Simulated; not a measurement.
# Single-point calculation of TiNbB2

TiNbB2 (slab, 12 atoms in the cell), computed with DFT PBEsol, scalar-relativistic, plane waves, PAW, no spin polarisation.

The structure derives from a Materials Project entry. It belongs to a series of runs on one base structure; here: clean surface. Figures and captions count atoms from 1; the log counts them from 0 in places.

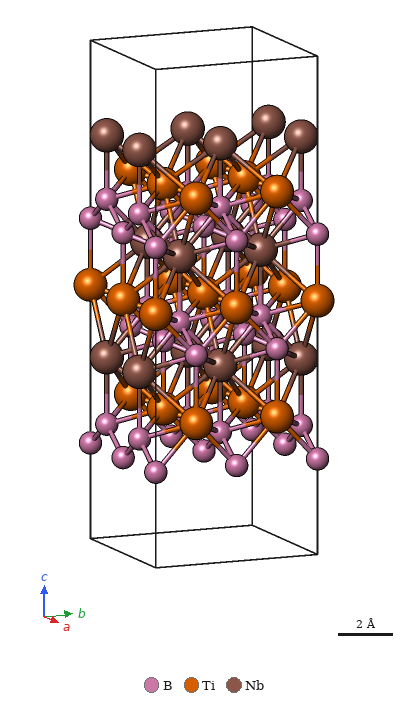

Fig. 1: The structure as given in the input (ball-and-stick view of the 2 × 2 repeat of the cell, with the vacuum cut short, seen slightly off an axis). An atom can appear more than once, as a periodic image.

### Input file
```yaml
crystal:
  lattice:
    - [3.1004604, 0.0, 0.0]
    - [0.0, 3.29677336, 0.0]
    - [0.0, 0.0, 30.2176568657]
  atoms:
    - { symbol: B, position: [0.0, 0.0, 0.2978391091] }
    - { symbol: B, position: [0.5, 0.0, 0.3307951492] }
    - { symbol: Ti, position: [0.0, 0.5, 0.3554824194] }
    - { symbol: Nb, position: [0.5, 0.0, 0.4154347696] }
    - { symbol: B, position: [0.0, 0.5, 0.4412021697] }
    - { symbol: B, position: [0.5, 0.5, 0.4741582099] }
    - { symbol: Ti, position: [0.0, 0.0, 0.4976053303] }
    - { symbol: Nb, position: [0.5, 0.5, 0.5572214736] }
    - { symbol: B, position: [0.0, 0.0, 0.5817546362] }
    - { symbol: B, position: [0.5, 0.0, 0.615047075] }
    - { symbol: Ti, position: [0.0, 0.5, 0.6395570192] }
    - { symbol: Nb, position: [0.5, 0.0, 0.6957387582] }
basis:
  ecutwfc: 420.0
  fft_grid_basis: typed
kpoints:
  mp_grid: { grid: [16, 15, 1] }
hamiltonian:
  xc: pbesol
  pseudopotentials: { kind: paw }
scf:
  occupations: { method: gaussian, width: 0.1 }
output:
  forces: true
  eigenvalues: true
  band_densities:
    - { e_range: [-2.0, -1.0] }
    - { e_range: [-1.0, -0.5] }
    - { e_range: [-0.5, -0.25] }
    - { e_range: [-0.25, 0.0] }
    - { e_range: [0.0, 0.25] }
    - { e_range: [0.25, 0.5] }
    - { e_range: [0.5, 1.0] }
    - { e_range: [1.0, 1.5] }
  band_residual_tolerance: 1.0e-05
  write_potential: true
  elf: true
  write_density: true
  volumetric_format: npy
efield:
  axis: 3
  dipole_correction: true
  ramp_width: 0.04
checkpoint:
  read: start.run
  write: ck
  compress: false
  write_wavefunctions: false
  write_every: 100000
```

Launched with:
```bash
dft run input.yaml --threads 1 --pin off --max-ram 2211MiB --backend cpu --events-out ev --progress --plain --runs-dir out
```

### Output
```
Engine: dft, aarch64-unknown-linux-gnu
Pseudopotentials: kind: paw
Pseudopotential: B, paw, valence charge 3, recommended cutoff 420 eV (normal), B.paw
Pseudopotential: Ti, paw, valence charge 12, recommended cutoff 420 eV (normal), Ti.paw
Pseudopotential: Nb, paw, valence charge 13, recommended cutoff 420 eV (normal), Nb.paw
Functional definition: PBEsol
  exchange = pbesol_x
  correlation = pbesol_c
Crystal: 12 atoms, lattice volume = 308.870 Å³
Basis set: ecut = 420 eV, 6097 PW (Γ), exchange–correlation on 48×48×432 points (8 copies of the dense FFT grid, shifted against one another)
Bands: 59, of which v1, the nominal top of the filled ones, is band 47 counted from 1 (46 counted from 0)
Symmetry: 4 space group operations
Space group: Pmm2 (ITA 25), of the structure as read, at distance tolerance 6.8e-5 Å
k-points: 72 of 240
Non-local potential: B, projectors of the file, l = 0: 2, l = 1: 2, l = 2: 1
Non-local potential: Ti, projectors of the file, l = 0: 3, l = 1: 2, l = 2: 3, l = 3: 1
Non-local potential: Nb, projectors of the file, l = 0: 3, l = 1: 2, l = 2: 2, l = 3: 1
PAW form: soft (Blöchl's): semilocal exchange-correlation on the pseudo side does not see the compensation charge
PAW frozen core: B, regenerated for the run's functional, and the local potential with it (the file was generated under x = pbe(κ = 0.804, μ = 0.2195149727645171), c = pbe(β = 0.06672455060314922))
PAW frozen core: Ti, regenerated for the run's functional, and the local potential with it (the file was generated under x = pbe(κ = 0.804, μ = 0.2195149727645171), c = pbe(β = 0.06672455060314922))
PAW frozen core: Nb, regenerated for the run's functional, and the local potential with it (the file was generated under x = pbe(κ = 0.804, μ = 0.2195149727645171), c = pbe(β = 0.06672455060314922))
PAW one-centre angular grid: B, 110 points (default); XC on 64 Gauss nodes
PAW one-centre angular grid: Ti, 590 points (default); XC on 64 Gauss nodes
PAW one-centre angular grid: Nb, 590 points (default); XC on 64 Gauss nodes
Initial density: read from a saved state, or passed on in memory by an earlier SCF of this step, an earlier step, the calling program or the single point that the run made first
Initial wavefunctions: pseudopotential atomic-orbital guess
Functional: x = pbesol(κ = 0.804, μ = 0.12345679012345678), c = pbesol(β = 0.046)
iter 1 solved again at ethr=1.44e-4 eV; its pass at ethr=3.10e-3 eV (dr2=1.34e-1 eV) is discarded
SCF iter   1: F=—  HF=-21827.406714 eV  |F-HF|=—  |Δ(HF+E_count)|=         —  Δρ=8.41e-4  dr2=1.22e-1  ethr=1.44e-4  p=0.070 e·Å  D=4.09e-2 V/Å  ΔV_dip=-1.24 eV  dr2_dipole=7.64e-2  V_vac-E_F(+/−)=3.82/5.06 eV  ⟨swp⟩=2.2  Hψ=24995  notcnv=0
efield: sawtooth ramp at fractional position 0.9800 (handed on by an earlier solve), width 0.0400; the density the first Hamiltonian is built on has a dipole p = 0.070 e·Å; the dipole correction subtracts the counter field D = 4.09e-2 V/Å, which shifts the + side's vacuum level by -1.24 eV against the − side's; the planar-averaged density in the ramp window peaks in size at 8.4e-7 e/Å³
preconditioner: auto → LDOS  [metal: Δε(μ)=0.009 eV  Ē_g=5.220 eV  σ=0.100 eV  W_gap=0.05  n_scr=60 (ndim 8)  ℏωp=14.2 eV  f_vac=0.493  D(μ)=6.32/eV (n_scr^D=24)  β→1.0]
SCF iter   2: F=—  HF=-21827.405752 eV  |F-HF|=—  |Δ(HF+E_count)|=   9.62e-4  Δρ=1.48e-4  dr2=9.39e-5  ethr=1.31e-4  p=0.073 e·Å  D=4.25e-2 V/Å  ΔV_dip=-1.28 eV  dr2_dipole=3.58e-6  V_vac-E_F(+/−)=3.80/5.08 eV  ⟨swp⟩=1.0  Hψ=4248  notcnv=0
SCF iter   3: F=—  HF=-21827.406025 eV  |F-HF|=—  |Δ(HF+E_count)|=   2.73e-4  Δρ=6.77e-5  dr2=2.54e-5  ethr=1.08e-10  p=0.073 e·Å  D=4.25e-2 V/Å  ΔV_dip=-1.28 eV  dr2_dipole=1.15e-7  V_vac-E_F(+/−)=3.80/5.08 eV  ⟨swp⟩=32.2  Hψ=61419  notcnv=0
SCF iter   4: F=—  HF=-21827.406023 eV  |F-HF|=—  |Δ(HF+E_count)|=   2.53e-6  Δρ=1.38e-5  dr2=2.83e-6  ethr=2.73e-8  p=0.073 e·Å  D=4.25e-2 V/Å  ΔV_dip=-1.28 eV  dr2_dipole=1.07e-6  V_vac-E_F(+/−)=3.80/5.08 eV  ⟨swp⟩=2.1  Hψ=6810  notcnv=0
SCF iter   5: F=—  HF=-21827.406023 eV  |F-HF|=—  |Δ(HF+E_count)|=   5.42e-7  Δρ=6.19e-6  dr2=3.99e-7  ethr=3.04e-9  p=0.072 e·Å  D=4.25e-2 V/Å  ΔV_dip=-1.28 eV  dr2_dipole=9.38e-8  V_vac-E_F(+/−)=3.80/5.08 eV  ⟨swp⟩=1.3  Hψ=4418  notcnv=0
SCF iter   6: F=-21827.406023 eV  HF=-21827.406023 eV  |F-HF|=2.54e-9  |Δ(HF+E_count)|=   2.98e-8  Δρ=1.40e-6  dr2=1.24e-8  ethr=1.08e-10  p=0.072 e·Å  D=4.25e-2 V/Å  ΔV_dip=-1.28 eV  dr2_dipole=1.42e-9  V_vac-E_F(+/−)=3.80/5.09 eV  ⟨swp⟩=18.8  Hψ=37635  notcnv=0
SCF 1 converged in 6 iterations: F = -21827.406023 eV  dr2 = 1.24e-8
  greatest PAW one-centre occupation: 0.999 electrons in one spin orbital (limit 2), on the Ti atom at site 2 (counted from 0), in its partial waves of l = 0
```

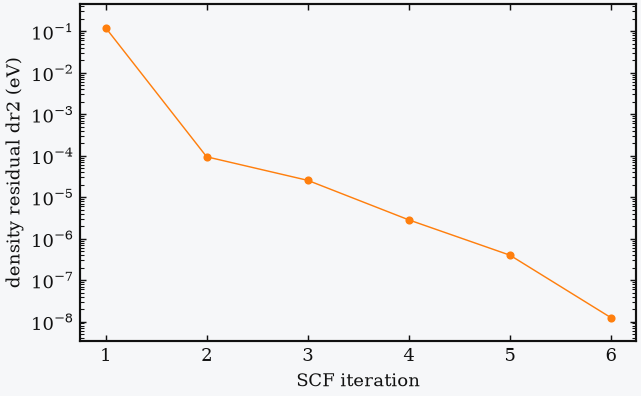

Fig. 2: Convergence of the self-consistent field: density residual dr2 against the SCF iteration. The residual falls at every step.

```
NSCF: frozen V_eff on 16 k-points
efield: sawtooth ramp at fractional position 0.9800 (kept from the solve that this one continues, or follows in the run), width 0.0400; the density the first Hamiltonian is built on has a dipole p = 0.072 e·Å; the dipole correction subtracts the counter field D = 4.25e-2 V/Å, which shifts the + side's vacuum level by -1.28 eV against the − side's; the planar-averaged density in the ramp window peaks in size at 8.4e-7 e/Å³
WARN: The output density's exchange-correlation potential varies sharply where the density is thin. Do not read a vacuum level from v_tot or v_xc, or from such a field of the output density. On a cell that repeats whose density bears no net charge and no dipole along the vacuum's axis use v_es (v_loc + v_h of the components); under efield.dipole_correction with no amplitude use v_es + v_field, which holds any external_charges[].barrier, or the levels of the report's work_function block, which leave it out; under a non-zero efield.amplitude the vacuum is tilted and has no level; on a cell that repeats and bears such a dipole with no correction it is tilted too, and efield.dipole_correction with no amplitude gives each side of its ramp a level where efield: is served; in a cell that repeats whose density bears a net charge (total_charge, or a fill off its count) it is curved and has none; of a slab under crystal.periodic whose density bears no net charge use v_es, which has a level on each side, short of where the two are joined; of another it falls or rises all the way out and has none; of a slab beside external_charges read slab_vacuum_level instead, which it has where they leave it neutral. The grid or the basis barely resolves most such structure, and the values can differ between equally converged runs; as a rule a tighter scf.convergence.dr2_threshold does not remove it. Where the density itself ripples (under the LDA too) a higher basis.ecutwfc lessens it. The files hold the spikes' plane waves up to the density's cutoff. Files: v_tot_of_output_density and the like, and their columns of v_z.tsv (output.write_potential); v_xc_of_output_density and the like, and their columns of v_comp_z.tsv (output.write_potential_components). Measured: with its Gaussian average of σ = 0.25 Å subtracted twice, the exchange-correlation potential is over 0.1 eV at 1 of the grid points where the equally averaged density (valence and model cores) is under 1e-3 e/Å³, and 0.109 eV at the most among them, at an averaged density of 8.3e-9 e/Å³. The input density's (outcome.potential() and, of a run that writes arrays, v_tot and v_xc) is over 0.1 eV, so measured, at 5 points of its own thin density, 0.169 eV at the most. See output.write_potential in the manual, Limitations
SCF converged after 6 iterations
Free energy (F): -21827.406023 eV
Harris-Foulkes:  -21827.406023 eV  (|F-HF|=2.54e-9)
Internal energy: -21827.374024 eV  (E = F + TS)
E sigma→0 (E₀):  -21827.390024 eV
Entropy (-TS):   -0.031999 eV (-2.667 meV/atom)
Fermi energy:    4.272944 eV
Dipole field:    D = 0.042430 V/Å  (p = 0.072425 e·Å, saw-weighted, corrected)
Work function:   Φ+ = 3.8025 eV   Φ− = 5.0847 eV
Levels:          The Fermi level and band energies are counted from a zero that moves with the ramp; work functions are not
--- Per-component energies (eV) ---
  E_band       = -1559.127286
  E_kinetic    = 2281.567783
  E_local      = -132368.259921  (includes V_loc(G=0)·N_el)
  E_nonlocal   = 455.296935
  E_hartree    = 65076.691209
  E_xc         = -1004.211925
  E_vxc        = -1229.118514  (∫ρ·V_xc dr)
  E_paw        = -12570.941202  (= ΣΔE_a)
  E_vpaw       = -850.313203  (= ΣTr[D̂ρ^β])
  E_aug_tail   = 0.000342  (compensation charges beyond the density's cutoff)
  E_efield     = 0.001536  (sawtooth field / dipole correction)
  E_vefield    = -1.693527  (∫n·V_field dr)
  E_ewald      = 56301.408673
  E_core_change = 1.072545  (= ΣΔE_core)
  E_smearing   = -0.031999  (= −TS)
  E_closure    = 0.000000  (closes the sum)
  Σ components = -21827.406023   (vs F -21827.406023, Δ=0.00e0)
--- Forces (eV/Å), atoms counted from 1 ---
  atom   1  B      0.00000000     0.00000000     3.95699918
  atom   2  B      0.00000000     0.00000000    -1.82749878
  atom   3  Ti     0.00000000     0.00000000    -1.39913953
  atom   4  Nb     0.00000000     0.00000000    -0.41871617
  atom   5  B      0.00000000     0.00000000    -0.21253873
  atom   6  B      0.00000000     0.00000000    -0.08004210
  atom   7  Ti     0.00000000     0.00000000    -0.01177055
  atom   8  Nb     0.00000000     0.00000000     0.01683903
  atom   9  B      0.00000000     0.00000000     0.00111195
  atom  10  B      0.00000000     0.00000000     0.02980893
  atom  11  Ti     0.00000000     0.00000000    -0.03075007
  atom  12  Nb     0.00000000     0.00000000    -0.02420950
  max |Σ_I F_I| component: 9.37e-5 eV/Å
--- Band table (eV; the first three rows and the last of 72) ---
  k-point 0: bands = ["-51.9943", "-51.8487", "-51.7184", "-50.6550", "-50.0591", "-49.9585", "-28.4073", "-28.4032", "-28.2699", "-28.2651", "-28.1770", "-28.1635", "-28.1124", "-28.1085", "-27.9704", "-26.8152", "-26.5694", "-26.4768", "-26.2271", "-26.1359", "-26.1185", "-26.0500", "-25.9456", "-25.8281", "-6.7743", "-6.3835", "-5.3545", "-2.3940", "-1.9425", "-0.2928", "0.3845", "1.4958", "1.5934", "1.6012", "1.7200", "1.7936", "1.9019", "1.9437", "2.1217", "2.2243", "3.5562", "3.6186", "3.7830", "3.9033", "4.1652", "4.4205", "4.6848", "5.1971", "5.2606", "5.5105", "5.6498", "5.8411", "5.8984", "6.1346", "6.1668", "6.2795", "6.7248", "6.8744", "7.2030"]
  k-point 1: bands = ["-51.9937", "-51.8482", "-51.7179", "-50.6545", "-50.0583", "-49.9576", "-28.4105", "-28.4071", "-28.2695", "-28.2640", "-28.1845", "-28.1625", "-28.1190", "-28.1077", "-27.9695", "-26.8129", "-26.5794", "-26.4765", "-26.2251", "-26.1354", "-26.1305", "-26.0626", "-25.9445", "-25.8270", "-6.7230", "-6.3432", "-5.3176", "-2.3248", "-1.8852", "-0.2640", "0.3855", "1.1468", "1.4209", "1.7007", "1.8380", "1.8867", "1.8974", "1.9910", "2.0964", "2.3534", "3.3325", "3.5290", "3.8504", "4.0680", "4.1399", "4.4479", "4.7795", "5.0709", "5.2295", "5.5304", "5.5670", "5.7352", "5.9278", "6.0331", "6.1904", "6.2245", "6.7108", "6.8310", "7.1465"]
  k-point 2: bands = ["-51.9919", "-51.8467", "-51.7163", "-50.6528", "-50.0559", "-49.9552", "-28.4305", "-28.4070", "-28.2686", "-28.2610", "-28.2036", "-28.1615", "-28.1375", "-28.1054", "-27.9671", "-26.8066", "-26.6074", "-26.4757", "-26.2200", "-26.1670", "-26.1323", "-26.0957", "-25.9416", "-25.8241", "-6.5756", "-6.2286", "-5.2095", "-2.1231", "-1.7204", "-0.2119", "0.2577", "0.8539", "1.2014", "1.7704", "1.7852", "1.9043", "1.9537", "2.0163", "2.2400", "2.5584", "2.9614", "3.4524", "3.8150", "3.9848", "4.4257", "4.5613", "4.8468", "4.9417", "5.2099", "5.2161", "5.5771", "5.5956", "5.7594", "6.0759", "6.1140", "6.2115", "6.6142", "6.7435", "6.9762"]
  k-point 71: bands = ["-51.9583", "-51.8166", "-51.6848", "-50.6012", "-49.9970", "-49.8960", "-28.5236", "-28.4930", "-28.3436", "-28.3146", "-28.2885", "-28.2244", "-28.2190", "-28.1919", "-28.1065", "-26.8669", "-26.7689", "-26.7450", "-26.3715", "-26.3447", "-26.2815", "-26.2589", "-26.1543", "-26.0745", "-3.7490", "-3.6292", "-3.4591", "-3.3377", "-2.0397", "-1.9326", "0.3183", "0.5954", "0.6293", "0.8096", "0.8820", "1.2329", "1.2756", "1.9273", "2.0699", "2.6034", "2.6602", "2.9190", "2.9897", "3.5314", "3.5525", "3.6768", "3.8111", "3.9272", "5.0040", "6.4235", "6.4733", "6.5451", "7.0646", "7.2762", "7.3458", "7.6748", "7.7332", "7.8865", "7.8872"]
--- Band densities, each state counted as filled ---
  window                                       electrons  max residual (eV)  cut levels
  e_range: [-2, -1]                             8.391667             3.4e-9           0
  e_range: [-1, -0.5]                           5.025000             3.2e-9           0
  e_range: [-0.5, -0.25]                        1.841667             3.3e-9           0
  e_range: [-0.25, 0]                           1.491667             6.3e-9           0
  e_range: [0, 0.25]                            1.841667             4.4e-6           0
  e_range: [0.25, 0.5]                          2.066667             3.5e-6           0
  e_range: [0.5, 1]                             3.075000             3.4e-6           0
  e_range: [1, 1.5]                             3.383333             3.4e-6           0
```

### File band_densities.tsv
```
# window	n_electrons	max_residual_ev	n_cut_levels
# fermi_ev = 4.272944
# range_zeros_ev = 4.272944
# range_zeros_ev: from where a range's energies are measured, in spin up and in spin down where the run solves two channels
e_range_-2_-1	8.391667	3.353e-9	0
e_range_-1_-0.5	5.025000	3.209e-9	0
e_range_-0.5_-0.25	1.841667	3.346e-9	0
e_range_-0.25_0	1.491667	6.277e-9	0
e_range_0_0.25	1.841667	4.435e-6	0
e_range_0.25_0.5	2.066667	3.496e-6	0
e_range_0.5_1	3.075000	3.416e-6	0
e_range_1_1.5	3.383333	3.410e-6	0
```

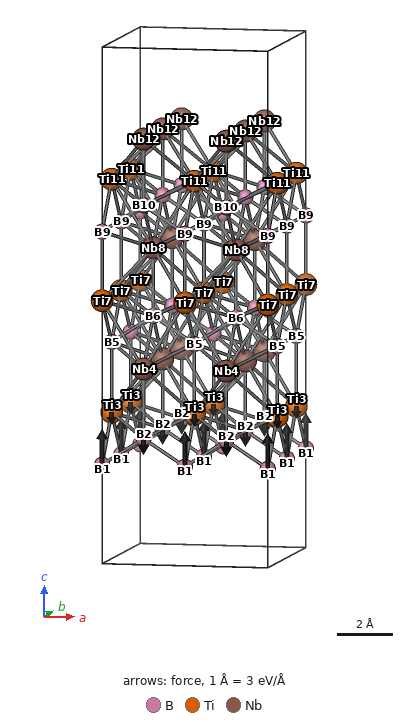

Fig. 3: Forces on the atoms as black arrows (ball-and-stick view of the 2 × 2 repeat of the cell, with the vacuum cut short, seen slightly off an axis; atoms are numbered from 1 in the order of the input); the smallest are left out. The largest act on B1 (3.96 eV/Å); B2 (1.83 eV/Å); Ti3 (1.40 eV/Å). The geometry is not a stationary point of this energy.

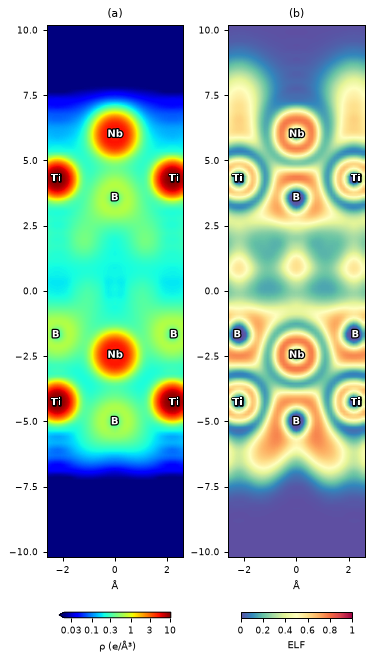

Fig. 4: (a) valence charge density (pseudo); (b) ELF on the (11̄0) plane of the calculation cell, a cut from vacuum to vacuum. Atoms in the plane: B, Ti and Nb. Ti–B (2.38 Å): ρ is about 0.34 e/Å³ halfway; the ELF is about 0.30 at the midpoint. Nb–B (2.39 Å): ρ at the midpoint is about 0.42 e/Å³; the ELF is about 0.25 at the midpoint. Ti–Nb (2.83 Å): ρ is about 0.26 e/Å³ halfway; the ELF is about 0.25 at the midpoint; no shared electron pair. Nb–B (2.39 Å): the density is about 0.42 e/Å³ at the midpoint; the ELF is about 0.25 at the midpoint. The density dies away to nearly zero in the vacuum. The strong features right at Ti and Nb lie inside the PAW spheres (semicore, d or f shells) and say nothing about bonding. Core electrons are frozen (PAW), so the fields are smoothed inside the atomic spheres.

### Results in brief

- outcome: converged
- electrons treated: 93
- free energy: −21827.4060 eV
- work function, top face: 3.80 eV
- work function, bottom face: 5.08 eV
- Fermi energy: 4.273 eV
- gap on the k-point mesh: none (metallic)
- work function (upper face): 3.80 eV
- largest force (length of the vector): 3.957 eV/Å
- hardware: 1 thread of Arm Neoverse N1, 98 GiB of memory available, shared host
- wall time: 9 min
- peak memory: 1.1 GiB

### Remarks

The program warns: the exchange-correlation potential is rough where the density is thin.
